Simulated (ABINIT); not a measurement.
# The band structure of AlGaN₂

AlGaN₂ (space group P4̄m2, No. 115), a = 3.141 Å and c = 4.424 Å. These bands were taken from an LDA calculation by ABINIT (a plane-wave cutoff of 1225 eV). Dots are the computed points. Zero is the top of the valence band.

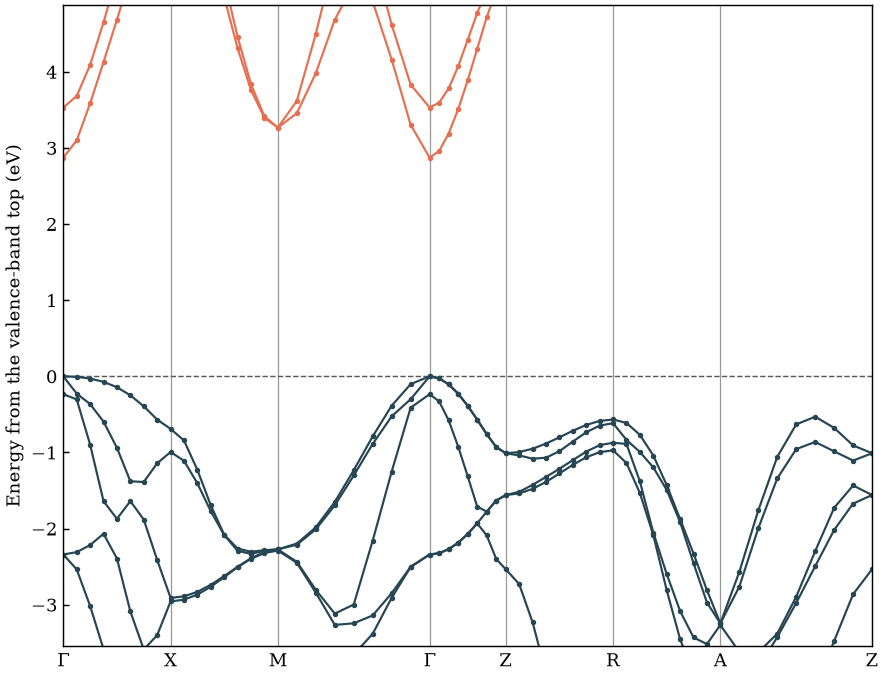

Both band edges lie at Γ on this path. The gap is 2.87 eV and direct on this path, to within 0.01 eV. LDA as a rule gives too small a gap, so the measured one is probably larger. The structure is taken as given: this run doesn't tell whether it is the form that the compound takes at room conditions.

```
point  highest filled (eV)  lowest empty (eV)  difference (eV)
    Γ                 0.00               2.87             2.87
    X                −0.69               7.00             7.69
    M                −2.27               3.27             5.54
    Z                −1.01               5.21             6.22
    R                −0.57               5.10             5.67
    A                −3.25               6.13             9.37
```

Some of these levels lie outside the frame of the plot.

Measured cost of this study's runs, whether or not they are used above (ABINIT, LDA, AlGaN2, 4 atoms, cutoff 45 Ha), all on 4 MPI ranks of Arm Neoverse V1, shared host:

| run | k-mesh | wall time |
| --- | --- | --- |
| SCF | 6×6×6 | 43 s |
| bands | – | 45 s |

Each time is that of one step. Some steps read the files of earlier runs, which need not all be listed here.
